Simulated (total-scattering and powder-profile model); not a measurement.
# Ripples and resolution in the pair distribution function of Cs₂HgCl₄

Cs₂HgCl₄ in the orthorhombic space group Pnma, with a = 9.773 Å, b = 7.528 Å and c = 13.373 Å. G(r) was computed from the structure for X-rays, with the data cut at Q = 12, 16 and 25 Å⁻¹.

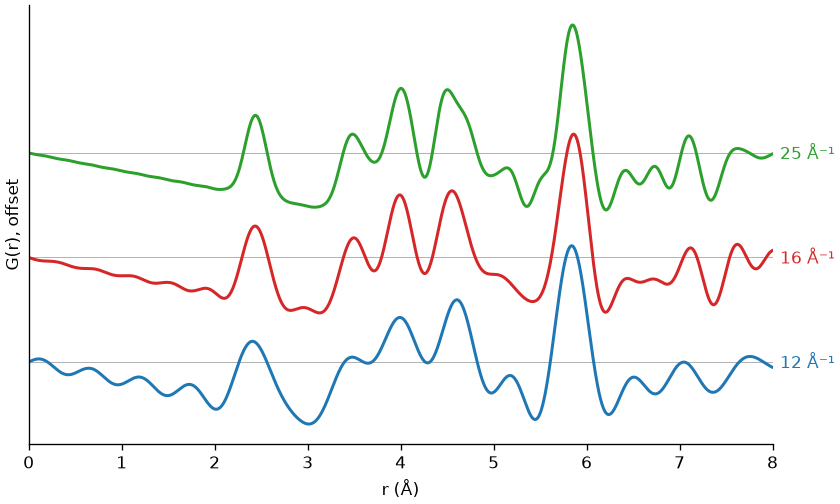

Two distances can be told apart only if they differ by about π/Q_max, which is 0.26 Å at 12 Å⁻¹ and 0.13 Å at 25 Å⁻¹. Thermal motion sets another limit: the pairs at the first distance alone give a peak about 0.26 Å wide, however far the data go. The cut also leaves ripples around every peak, with a period of about 2π/Q_max, 0.52 Å in the lowest curve. They are no distances, though they look like small peaks.
